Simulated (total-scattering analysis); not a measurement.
# The corundum-type solid solution (Al₀.₅₁,Fe₀.₄₉)₂O₃ on heating

720 atoms of the corundum-type solid solution (Al₀.₅₁,Fe₀.₄₉)₂O₃ were heated step by step at zero pressure. The method: classical molecular dynamics, Morse and Coulomb pair potential with partial charges (Pedone, Malavasi, Menziani, Cormack and Segre, J. Phys. Chem. B 110, 11780 (2006)). Each point is an average over 5.2 ps; the energy holds the mean potential energy and 3/2 kT of motion. The run at 2980 K is left out, neither a sound crystal nor a full liquid.

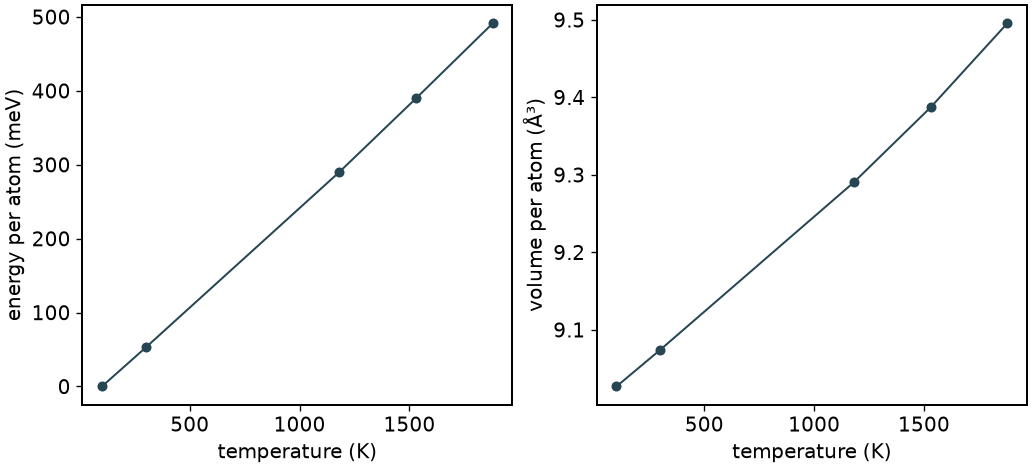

In the crystal the energy rises in a nearly straight line. Up to 1180 K its slope is 3.12 k per atom (k is Boltzmann's constant). Classical mechanics gives 3 k for atoms on harmonic springs, half in motion and half in the springs: the rule of Dulong and Petit. Quantum effects, which this run leaves out, would lower it at low temperature. The volume per atom grows with it. A straight line up to 1180 K means a linear expansion coefficient of 8.9 × 10⁻⁶ per K (a third of the relative slope of the volume). That is this potential's value, not a measured one. None of the runs shown melted in its few picoseconds. A small perfect crystal without a surface can be heated well beyond its melting point before it melts.

| T (K) | state | energy from the first point (meV/atom) | volume (Å³/atom) |
| --- | --- | --- | --- |
| 100 | crystal | 0.0 | 9.027 |
| 300 | crystal | 52.9 | 9.074 |
| 1180 | crystal | 289.9 | 9.290 |
| 1530 | crystal | 389.8 | 9.387 |
| 1880 | crystal | 491.6 | 9.496 |

Values given without a source come from calculations.

The run (LAMMPS, dynamics of 58113 steps in all, Al37Fe35O108, 720 atoms) took 3.4 min on 1 thread of Arm Neoverse V2, shared host.
